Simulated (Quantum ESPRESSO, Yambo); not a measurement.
# Excitons of GaN (P6_3mc) on ever denser meshes, part 4 of 5

How far does the k mesh set the exciton binding of GaN (P6_3mc)?

Quantum ESPRESSO 7.5 and Yambo 5.3.0; PBE and many-body steps on it, plane waves. Known limits of the many-body steps: not at the basis limit; no spin-orbit coupling; coarse k mesh; bindings not settled in the k mesh.

So far. Step 16 (Triplet (no exchange term)): The lowest triplet lies at 2.516 eV; without spin-orbit coupling triplets are dark, so no spectrum is read. Step 17 (Empty states on the mesh, 12×12×6 mesh, 36 bands): On this mesh the gap is 1.925 eV.

The database entry behind the starting cell has ideal inner coordinates that were not refined, so it need not match the best structure at ambient conditions.

### Step 19. k mesh (12×12×6)

This step: Bethe-Salpeter equation on PBE with a scissors shift, plane waves, norm-conserving pseudopotentials.

bse12.in reads:

```
optics
bss
bse
em1s
dipoles
rim_cut
RandQpts= 1000000
RandGvec= 1 RL
Chimod= "HARTREE"
BSKmod= "SEX"
BSEmod= "resonant"
BSSmod= "d"
BSENGexx= 20 Ry
BSENGBlk= 4 Ry
% BSEQptR
 1 | 1 |
%
% BSEBands
 23 | 27 |
%
% BEnRange
 0 | 5 | eV
%
% BDmRange
 0.1 | 0.1 | eV
%
BEnSteps= 101
% BLongDir
 1 | 0 | 0 |
%
% BndsRnXs
 9 | 36 |
%
NGsBlkXs= 4 Ry
% LongDrXs
 1 | 1 | 1 |
%
% KfnQP_E
 0.826 | 1.0 | 1.0 |
%
WRbsWF
FFTGvecs= 47 Ry
```

On the command line:

```bash
$ OMP_NUM_THREADS=1 mpirun -n 8 yambo -F bse12.in -J bse12 -C bse12 > bse12.log
```

The log of the run:

```text
 Yambo, version 5.3.0

 [02] CORE Variables Setup
 =========================

  [... cell, symmetries and grids as in the set-up ...]

  [02.05] Energies & Occupations
  ==============================

  [X] === General ===
  [X] Electronic Temperature                        :  0.000000  0.000000 [eV K]
  [X] Bosonic    Temperature                        :  0.000000  0.000000 [eV K]
  [X] Finite Temperature mode                       : no
  [X] El. density                                   :  0.11371E+25 [cm-3]
[...]
==========================================================

   [BSE] Exchange components :   465
   [BSE] Correlation components :    43   391

    [08.01.05.01] Screened interaction header I/O
    =============================================

    [08.01.05.02] Main kernel loop
    ==============================

    [08.01.05.03] Wave-Function Phases
    ==================================

    [BSE] WF phases found       :  76.03333 [o/o]

   [08.01.06] BSE solver(s) @q1
   ============================

   [SLK-Digonalization]  Pools        :  2
   [SLK-Digonalization]  BLACS grid   :  2  2

   [08.01.07] Diago Solver @q1
   ===========================

 [11] Game Over & Game summary
```

Hardware: 8 MPI ranks of Arm Neoverse V1, shared host.

Numbers from this step:

| Item | Value |
| --- | --- |
| transitions in the window | 3456 |
| direct gap of the transition levels | 2.751 eV |
| lowest state | 2.559 eV |
| first strong exciton (over a fiftieth of the strongest listed) | 2.559 eV |
| binding of the lowest state below the direct gap | 0.1915 eV |
| Coulomb term of one mesh cell | 0.2162 eV |

The binding is 0.89 times the screened Coulomb term of one mesh cell (0.22 eV), so it is not shown settled.

The lowest state lies at 2.559 eV, 0.192 eV under the direct gap.

The ε₂ has structure finer than the step of the table below, so its rows give means over 0.25 eV, whole bins alone (the curve runs from 0 to 5 eV). Peaks (eV: height): BSE 2.550: 1.54, 3.150: 3.18, 3.700: 3.34, 4.450: 2.82; no electron-hole interaction 2.750: 0.921, 3.400: 1.80, 3.950: 2.36, 4.700: 2.06.

Field along x; broadening 0.1 eV; transition window only. Limits: finite bands, cutoff and mesh; no spin-orbit coupling; exciton not shown settled in the k mesh. ε₂ against photon energy; means over each step:

```csv
photon energy (eV),BSE,no electron-hole interaction
0.25,0.0218,0.0160
0.50,0.0250,0.0179
0.75,0.0291,0.0202
1.00,0.0344,0.0232
1.25,0.0419,0.0271
1.50,0.0530,0.0324
1.75,0.0717,0.0404
2.00,0.111,0.0538
2.25,0.246,0.0830
2.50,1.04,0.207
2.75,0.678,0.677
3.00,1.27,0.336
3.25,2.48,0.833
3.50,1.38,1.42
3.75,2.56,0.890
4.00,1.49,1.97
4.25,1.66,1.21
4.50,2.44,1.23
4.75,1.90,1.86
```

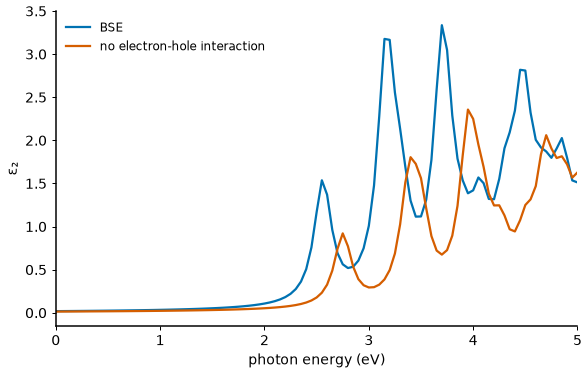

ε₂ against photon energy.

The window of bands is narrower than in the first exciton run, so this row is not like for like with it.

### Step 20. Triplet (no exchange term)

bse13.in, as its differences from bse12.in of step 19:

```diff
@@ -12,3 +12,3 @@
 BSSmod= "d"
-BSENGexx= 20 Ry
+BSENGexx= 1 RL
 BSENGBlk= 4 Ry
```

On the command line:

```bash
$ OMP_NUM_THREADS=1 mpirun -n 8 yambo -F bse13.in -J bse13,bse12_W -C bse13 > bse13.log
```

The log of the run:

```text
 Yambo, version 5.3.0

 [02] CORE Variables Setup
 =========================

  [... cell, symmetries and grids as in the set-up ...]

  [02.05] Energies & Occupations
  ==============================

  [X] === General ===
  [X] Electronic Temperature                        :  0.000000  0.000000 [eV K]
  [X] Bosonic    Temperature                        :  0.000000  0.000000 [eV K]
  [X] Finite Temperature mode                       : no
  [X] El. density                                   :  0.11371E+25 [cm-3]
[...]
=========================================

  [WARNING] [r,Vnl^pseudo] included in position and velocity dipoles.

  [WARNING] In case H contains other non local terms, these are neglected

 [07] Static Dielectric Matrix
 =============================

    [08.01.05.02] Main kernel loop
    ==============================

    [08.01.05.03] Wave-Function Phases
    ==================================

    [BSE] WF phases found       :  76.03333 [o/o]

   [08.01.06] BSE solver(s) @q1
   ============================

   [SLK-Digonalization]  Pools        :  2
   [SLK-Digonalization]  BLACS grid   :  2  2

   [08.01.07] Diago Solver @q1
   ===========================

 [11] Game Over & Game summary
```

The lowest triplet lies at 2.556 eV; without spin-orbit coupling triplets are dark, so no spectrum is read.

The program warns that the window of bands cuts a degenerate level, which breaks the symmetry of states and spectrum.

### Step 21. Empty states on the mesh, 12×12×8 mesh, 36 bands

This step: Quantum ESPRESSO 7.5; DFT, PBE, plane waves, norm-conserving pseudopotentials.

pw.in reads:

```
&control
  calculation = 'nscf'
  prefix = 'x'
  outdir = 'o'
  pseudo_dir = 'pseudo'
/
&system
  ibrav = 0
  nat = 4
  ntyp = 2
  ecutwfc = 104.0
  nbnd = 36
  force_symmorphic = .true.
/
&electrons
  conv_thr = 1e-9
  electron_maxstep = 80
  diago_full_acc = .true.
  diago_thr_init = 5e-6
/
ATOMIC_SPECIES
  Ga 69.723 Ga.upf
  N 14.007 N.upf
CELL_PARAMETERS angstrom
  3.1900000000 -0.0000000000 0.0000000000
  -1.5950000000 2.7626210381 0.0000000000
  0.0000000000 0.0000000000 5.1890000000
ATOMIC_POSITIONS crystal
  Ga 0.6666666667 0.3333333333 0.0000000000
  Ga 0.3333333333 0.6666666667 0.5000000000
  N 0.6666666667 0.3333333333 0.3750000000
  N 0.3333333333 0.6666666667 0.8750000000
K_POINTS automatic
  12 12 8 0 0 0
```

On the command line:

```bash
$ OMP_NUM_THREADS=1 mpirun -n 8 pw.x -nk 4 -in pw.in > pw.out
```

The log of the run:

```text
[banner, memory and clock lines left out]
Program PWSCF v.7.5 starts

     Atomic positions and unit cell read from directory:
     o/x.save/

     Message from routine setup:
     using ibrav=0 with symmetry is DISCOURAGED, use correct ibrav instead

     bravais-lattice index     =            0
     lattice parameter (alat)  =       6.0282  a.u.
     unit-cell volume          =     308.5974 (a.u.)^3
     number of atoms/cell      =            4
     number of atomic types    =            2
     number of electrons       =        52.00
[...]
4        N      tau(   4) = (  -0.0000000   0.5773503   1.4233150  )

     number of k points=   131

     Number of k-points >= 100: set verbosity='high' to print them.

     Dense  grid:    44217 G-vectors     FFT dimensions: (  40,  40,  64)

     The potential is recalculated from file :
     o/x.save/charge-density

     Starting wfcs are   34 randomized atomic wfcs +    2 random wfcs

     Band Structure Calculation

     End of band structure calculation

     Number of k-points >= 100: set verbosity='high' to print the bands.

     highest occupied, lowest unoccupied level (ev):    11.6730   13.5979

     XML data file, pseudopotentials, collected wavefunctions
```

The job ended after 14 s (8 MPI ranks; peak memory 0.44 GiB; 1.8 min of CPU time).

This step gave:

```yaml
gap: 1.925 eV
k_of_the_valence_top: 0, 0, 0
k_of_the_conduction_bottom: 0, 0, 0
least_direct_gap: 1.925 eV
k_points_computed: 131
lowest_point_of_the_top_converged_band_above_the_valence_top: 14.16 eV
```

On this mesh the gap is 1.925 eV.

### Step 22. Conversion and set-up

This step: Yambo 5.3.0; conversion and set-up on PBE, plane waves, norm-conserving pseudopotentials.

On the command line:

```bash
$ (cd o/x.save; p2y > p2y.log; mv SAVE ../..); yambo > setup.log
```

The log of the run:

```text
 Yambo, version 5.3.0

 [02] CORE Variables Setup
 =========================

  [02.01] Unit cells
  ==================

  Cell kind             :  HCP
  Atoms in the cell     :  Ga  N
  number of Ga atoms    :  2
  number of N  atoms    :  2

  List of atomic masses
  Mass of Ga    :  69.72300
  Mass of N     :  14.00700

  List of atomic coordinates    : [cc]
  Ga1       :  3.014113  1.740199  0.000000  order 1
  Ga2       : -0.30141E-09   3.4804       4.9029      order 2
  N1       :  3.014113  1.740199  3.677171  order 3
[...]
BZ  Q-points                                      :  1152

 K/Q-points units:
 rlu = crystal or reduced units; cc = cartesian coordinates; iku = interal k-units

 Q [  1]        [rlu]:  0.000000  0.000000  0.000000
 Q [  2]        [rlu]:  0.000000  0.000000  0.125000
 Q [  3]        [rlu]:  0.000000  0.000000  0.250000
[...]
[... 38 further rows ...]
 Q [ 49]        [rlu]:  0.083333  0.250000  0.375000
 Q [ 50]        [rlu]:  0.083333  0.250000 -0.500000

 Remaining 81 points informations can be written running with -fatlog

  [03.01] X indexes
  =================

   [03.01.01] Sigma indexes
   ========================

 [06] Game Over & Game summary
```

Hardware: 1 MPI rank.

### Step 23. k mesh (12×12×8)

This step: Bethe-Salpeter equation on PBE with a scissors shift, plane waves, norm-conserving pseudopotentials.

bse15.in, as its differences from bse13.in of step 20:

```diff
@@ -12,3 +12,3 @@
 BSSmod= "d"
-BSENGexx= 1 RL
+BSENGexx= 20 Ry
 BSENGBlk= 4 Ry
@@ -18,3 +18,3 @@
 % BSEBands
- 23 | 27 |
+ 24 | 27 |
 %
```

On the command line:

```bash
$ OMP_NUM_THREADS=1 mpirun -n 8 yambo -F bse15.in -J bse15 -C bse15 > bse15.log
```

The log of the run:

```text
 Yambo, version 5.3.0

 [02] CORE Variables Setup
 =========================

  [... cell, symmetries and grids as in the set-up ...]

  [02.05] Energies & Occupations
  ==============================

  [X] === General ===
  [X] Electronic Temperature                        :  0.000000  0.000000 [eV K]
  [X] Bosonic    Temperature                        :  0.000000  0.000000 [eV K]
  [X] Finite Temperature mode                       : no
  [X] El. density                                   :  0.11371E+25 [cm-3]
[...]
==========================================================

   [BSE] Exchange components :   465
   [BSE] Correlation components :    43   391

    [08.01.05.01] Screened interaction header I/O
    =============================================

    [08.01.05.02] Main kernel loop
    ==============================

    [08.01.05.03] Wave-Function Phases
    ==================================

    [BSE] WF phases found       :  77.59224 [o/o]

   [08.01.06] BSE solver(s) @q1
   ============================

   [SLK-Digonalization]  Pools        :  2
   [SLK-Digonalization]  BLACS grid   :  2  2

   [08.01.07] Diago Solver @q1
   ===========================

 [11] Game Over & Game summary
```

This step gave:

- transitions in the window: 3456
- direct gap of the transition levels: 2.751 eV
- lowest state: 2.576 eV
- first strong exciton (over a fiftieth of the strongest listed): 2.576 eV
- binding of the lowest state below the direct gap: 0.1752 eV
- Coulomb term of one mesh cell: 0.1967 eV

The binding is 0.89 times the screened Coulomb term of one mesh cell (0.20 eV), so it is not shown settled.

The lowest state lies at 2.576 eV, 0.175 eV under the direct gap.

The window of bands is narrower than in the first exciton run, so this row is not like for like with it.

The program warns that the window of bands cuts a degenerate level, which breaks the symmetry of states and spectrum.

### Step 24. Triplet (no exchange term)

bse16.in, as its differences from bse15.in of step 23:

```diff
@@ -12,3 +12,3 @@
 BSSmod= "d"
-BSENGexx= 20 Ry
+BSENGexx= 1 RL
 BSENGBlk= 4 Ry
```

On the command line:

```bash
$ OMP_NUM_THREADS=1 mpirun -n 8 yambo -F bse16.in -J bse16,bse15_W -C bse16 > bse16.log
```

The log of the run:

```text
 Yambo, version 5.3.0

 [02] CORE Variables Setup
 =========================

  [... cell, symmetries and grids as in the set-up ...]

  [02.05] Energies & Occupations
  ==============================

  [X] === General ===
  [X] Electronic Temperature                        :  0.000000  0.000000 [eV K]
  [X] Bosonic    Temperature                        :  0.000000  0.000000 [eV K]
  [X] Finite Temperature mode                       : no
  [X] El. density                                   :  0.11371E+25 [cm-3]
[...]
=========================================

  [WARNING] [r,Vnl^pseudo] included in position and velocity dipoles.

  [WARNING] In case H contains other non local terms, these are neglected

 [07] Static Dielectric Matrix
 =============================

    [08.01.05.02] Main kernel loop
    ==============================

    [08.01.05.03] Wave-Function Phases
    ==================================

    [BSE] WF phases found       :  77.59224 [o/o]

   [08.01.06] BSE solver(s) @q1
   ============================

   [SLK-Digonalization]  Pools        :  2
   [SLK-Digonalization]  BLACS grid   :  2  2

   [08.01.07] Diago Solver @q1
   ===========================

 [11] Game Over & Game summary
```

The lowest triplet lies at 2.573 eV; without spin-orbit coupling triplets are dark, so no spectrum is read.

The program warns that the window of bands cuts a degenerate level, which breaks the symmetry of states and spectrum.

### Step 25. Empty states on the mesh, 15×15×10 mesh, 36 bands

This step: Quantum ESPRESSO 7.5; DFT, PBE, plane waves, norm-conserving pseudopotentials.

pw.in, as its differences from that of step 21:

```diff
@@ -33,2 +33,2 @@
 K_POINTS automatic
-  12 12 8 0 0 0
+  15 15 10 0 0 0
```

On the command line:

```bash
$ OMP_NUM_THREADS=1 mpirun -n 8 pw.x -nk 4 -in pw.in > pw.out
```

The log of the run:

```text
[banner, memory and clock lines left out]
Program PWSCF v.7.5 starts

     Atomic positions and unit cell read from directory:
     o/x.save/

     Message from routine setup:
     using ibrav=0 with symmetry is DISCOURAGED, use correct ibrav instead

     bravais-lattice index     =            0
     lattice parameter (alat)  =       6.0282  a.u.
     unit-cell volume          =     308.5974 (a.u.)^3
     number of atoms/cell      =            4
     number of atomic types    =            2
     number of electrons       =        52.00
[...]
4        N      tau(   4) = (  -0.0000000   0.5773503   1.4233150  )

     number of k points=   238

     Number of k-points >= 100: set verbosity='high' to print them.

     Dense  grid:    44217 G-vectors     FFT dimensions: (  40,  40,  64)

     The potential is recalculated from file :
     o/x.save/charge-density

     Starting wfcs are   34 randomized atomic wfcs +    2 random wfcs

     Band Structure Calculation

     End of band structure calculation

     Number of k-points >= 100: set verbosity='high' to print the bands.

     highest occupied, lowest unoccupied level (ev):    11.6730   13.5979

     XML data file, pseudopotentials, collected wavefunctions
```

Wall time 24 s (8 MPI ranks); peak memory 0.44 GiB; 3.1 min of CPU time.

Numbers from this step:

- gap: 1.925 eV
- k of the valence top: 0, 0, 0
- k of the conduction bottom: 0, 0, 0
- least direct gap: 1.925 eV
- k points computed: 238
- lowest point of the top converged band, above the valence top: 13.82 eV

On this mesh the gap is 1.925 eV.

### Step 26. Conversion and set-up

This step: Yambo 5.3.0; conversion and set-up on PBE, plane waves, norm-conserving pseudopotentials.

On the command line:

```bash
$ (cd o/x.save; p2y > p2y.log; mv SAVE ../..); yambo > setup.log
```

The log of the run:

```text
 Yambo, version 5.3.0

 [02] CORE Variables Setup
 =========================

  [02.01] Unit cells
  ==================

  Cell kind             :  HCP
  Atoms in the cell     :  Ga  N
  number of Ga atoms    :  2
  number of N  atoms    :  2

  List of atomic masses
  Mass of Ga    :  69.72300
  Mass of N     :  14.00700

  List of atomic coordinates    : [cc]
  Ga1       :  3.014113  1.740199  0.000000  order 1
  Ga2       : -0.30141E-09   3.4804       4.9029      order 2
  N1       :  3.014113  1.740199  3.677171  order 3
[...]
BZ  Q-points                                      :  2250

 K/Q-points units:
 rlu = crystal or reduced units; cc = cartesian coordinates; iku = interal k-units

 Q [  1]        [rlu]:  0.000000  0.000000  0.000000
 Q [  2]        [rlu]:  0.000000  0.000000  0.100000
 Q [  3]        [rlu]:  0.000000  0.000000  0.200000
[...]
[... 38 further rows ...]
 Q [ 49]        [rlu]:  0.066667  0.066667  0.000000
 Q [ 50]        [rlu]:  0.066667  0.066667  0.100000

 Remaining 188 points informations can be written running with -fatlog

  [03.01] X indexes
  =================

   [03.01.01] Sigma indexes
   ========================

 [06] Game Over & Game summary
```

### Step 27. k mesh (15×15×10)

This step: Bethe-Salpeter equation on PBE with a scissors shift, plane waves, norm-conserving pseudopotentials.

bse18.in, as its differences from bse16.in of step 24:

```diff
@@ -12,3 +12,3 @@
 BSSmod= "d"
-BSENGexx= 1 RL
+BSENGexx= 20 Ry
 BSENGBlk= 4 Ry
```

On the command line:

```bash
$ OMP_NUM_THREADS=1 mpirun -n 8 yambo -F bse18.in -J bse18 -C bse18 > bse18.log
```

The log of the run:

```text
 Yambo, version 5.3.0

 [02] CORE Variables Setup
 =========================

  [... cell, symmetries and grids as in the set-up ...]

  [02.05] Energies & Occupations
  ==============================

  [X] === General ===
  [X] Electronic Temperature                        :  0.000000  0.000000 [eV K]
  [X] Bosonic    Temperature                        :  0.000000  0.000000 [eV K]
  [X] Finite Temperature mode                       : no
  [X] El. density                                   :  0.11371E+25 [cm-3]
[...]
==========================================================

   [BSE] Exchange components :   465
   [BSE] Correlation components :    43   391

    [08.01.05.01] Screened interaction header I/O
    =============================================

    [08.01.05.02] Main kernel loop
    ==============================

    [08.01.05.03] Wave-Function Phases
    ==================================

    [BSE] WF phases found       :  82.37045 [o/o]

   [08.01.06] BSE solver(s) @q1
   ============================

   [SLK-Digonalization]  Pools        :  2
   [SLK-Digonalization]  BLACS grid   :  2  2

   [08.01.07] Diago Solver @q1
   ===========================

 [11] Game Over & Game summary
```

This step gave:

```
transitions in the window                                      : 6750
direct gap of the transition levels                            : 2.751 eV
lowest state                                                   : 2.609 eV
first strong exciton (over a fiftieth of the strongest listed) : 2.609 eV
binding of the lowest state below the direct gap               : 0.1423 eV
Coulomb term of one mesh cell                                  : 0.1575 eV
```

The binding is 0.90 times the screened Coulomb term of one mesh cell (0.16 eV), so it is not shown settled.

The lowest state lies at 2.609 eV, 0.142 eV under the direct gap.

The window of bands is narrower than in the first exciton run, so this row is not like for like with it.

The program warns that the window of bands cuts a degenerate level, which breaks the symmetry of states and spectrum.

### Step 28. Triplet (no exchange term)

bse19.in, as its differences from bse18.in of step 27:

```diff
@@ -12,3 +12,3 @@
 BSSmod= "d"
-BSENGexx= 20 Ry
+BSENGexx= 1 RL
 BSENGBlk= 4 Ry
```

On the command line:

```bash
$ OMP_NUM_THREADS=1 mpirun -n 8 yambo -F bse19.in -J bse19,bse18_W -C bse19 > bse19.log
```

The log of the run:

```text
 Yambo, version 5.3.0

 [02] CORE Variables Setup
 =========================

  [... cell, symmetries and grids as in the set-up ...]

  [02.05] Energies & Occupations
  ==============================

  [X] === General ===
  [X] Electronic Temperature                        :  0.000000  0.000000 [eV K]
  [X] Bosonic    Temperature                        :  0.000000  0.000000 [eV K]
  [X] Finite Temperature mode                       : no
  [X] El. density                                   :  0.11371E+25 [cm-3]
[...]
=========================================

  [WARNING] [r,Vnl^pseudo] included in position and velocity dipoles.

  [WARNING] In case H contains other non local terms, these are neglected

 [07] Static Dielectric Matrix
 =============================

    [08.01.05.02] Main kernel loop
    ==============================

    [08.01.05.03] Wave-Function Phases
    ==================================

    [BSE] WF phases found       :  82.37045 [o/o]

   [08.01.06] BSE solver(s) @q1
   ============================

   [SLK-Digonalization]  Pools        :  2
   [SLK-Digonalization]  BLACS grid   :  2  2

   [08.01.07] Diago Solver @q1
   ===========================

 [11] Game Over & Game summary
```

Hardware: 8 MPI ranks.

The lowest triplet lies at 2.607 eV; without spin-orbit coupling triplets are dark, so no spectrum is read.

The program warns that the window of bands cuts a degenerate level, which breaks the symmetry of states and spectrum.

[end of part 4 of 5]

[Paths, hosts, dates, memory and timing lines, banners, echoed tables and standing remarks are left out of the program output.]

[Logs are printed without paths, hosts, clocks, repeated set-up lines and the standing remarks that a program may print on its own settings, such as how far it seeks lower states.]

[Runs of the session that timed out or met a known fault of the program may be left out.]

[Hosts, paths, dates, database ids (printed as entryN), source tags and the programs' standing remarks are cut or masked in the printed files.]
